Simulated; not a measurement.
System: TiO2.

Input

```
crystal:
  lattice:
    - [5.5822227355, 0.0, 0.0]
    - [-2.7911113678, 4.8343466985, 0.0]
    - [0.0, 0.0, 6.08246788]
  atoms:
    - { symbol: Ti, position: [0.46693675, 0.0, 0.3333333333] }
    - { symbol: Ti, position: [0.0, 0.46693675, 0.6666666667] }
    - { symbol: Ti, position: [0.53306325, 0.53306325, 0.0] }
    - { symbol: O, position: [0.58106572, 0.85143318, 0.1206639333] }
    - { symbol: O, position: [0.72963254, 0.14856682, 0.5460027333] }
    - { symbol: O, position: [0.27036746, 0.41893428, 0.7873306] }
    - { symbol: O, position: [0.85143318, 0.58106572, 0.8793360667] }
    - { symbol: O, position: [0.14856682, 0.72963254, 0.4539972667] }
    - { symbol: O, position: [0.41893428, 0.27036746, 0.2126694] }
hamiltonian:
  xc: rpbe
  pseudopotentials: { kind: paw }
  dispersion: d4
kpoints:
  mp_grid: { grid: [6, 6, 5] }
scf:
  occupations: { method: fermi_dirac, width: 0.05 }
output:
  forces: true
  stress: true
  eigenvalues: true
  write_density: true
  write_potential: true
  elf: true
  volumetric_format: npy
relax:
  f_tol: 0.01
  max_steps: 40
  cell: { stress_tol: 0.05 }
```

Run with:

```sh
dft run input.yaml --threads 4 --pin off --max-ram 11264MiB --backend cpu --events-out ev --progress --plain --runs-dir out
```

Below, planes, directions and counts refer to the conventional cell (a = 5.66 Å, b = 5.66 Å, c = 6.18 Å, α = 90.00°, β = 90.00°, γ = 120.00°).

The fields are those of the run's last geometry, not of the input's.

Space group P3₁21; a structure from a database of computed crystals, not necessarily the ambient phase.

Level of theory: Kohn-Sham DFT of a periodic cell, RPBE with D4, built-in PAW.

Question: What can the converged valence pseudo-density and electron localisation function tell about the bonding?

Answer: Ti–O (1.82 Å): ρ at the midpoint is about 0.99 e/Å³; the ELF peaks at about 0.80 in the valence shell of O, 0.6 Å from its nucleus, and is about 0.25 at the midpoint; no shared electron pair shows on this line.

Question: Does the calculation make it a metal, or give it a gap?

Answer: It is gapped, with a Kohn–Sham gap of 3.5 eV on the k-point mesh (the band edges may lie off the mesh, which would make the gap smaller).

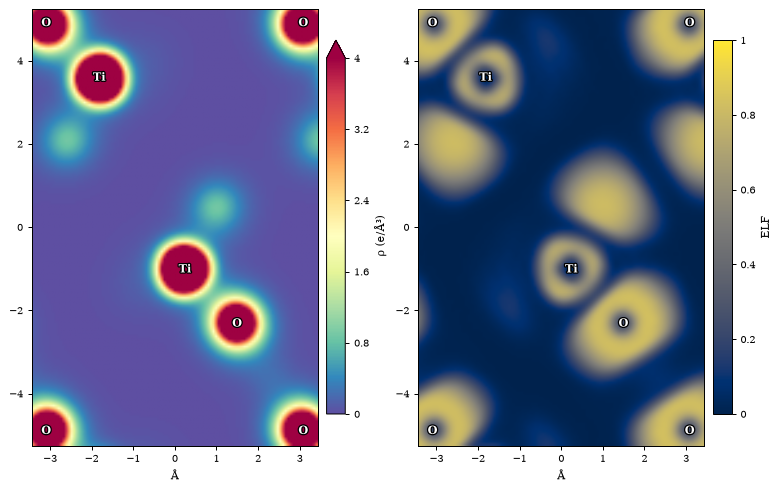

Computed valence pseudo-density and electron localisation function on the (110) plane of the conventional cell, in this order. Atoms just off the plane (O, 0.8 Å away) can leave unmarked features too.

Core electrons are frozen (PAW), and the valence fields are smoothed inside the atomic spheres.

Time and hardware: the RPBE+D4 cell relaxation behind this (9 atoms in its input) took 66 s of wall time on 4 threads of Arm Neoverse V1, with a peak memory of 0.48 GiB. The host was shared, and the program was a development build.
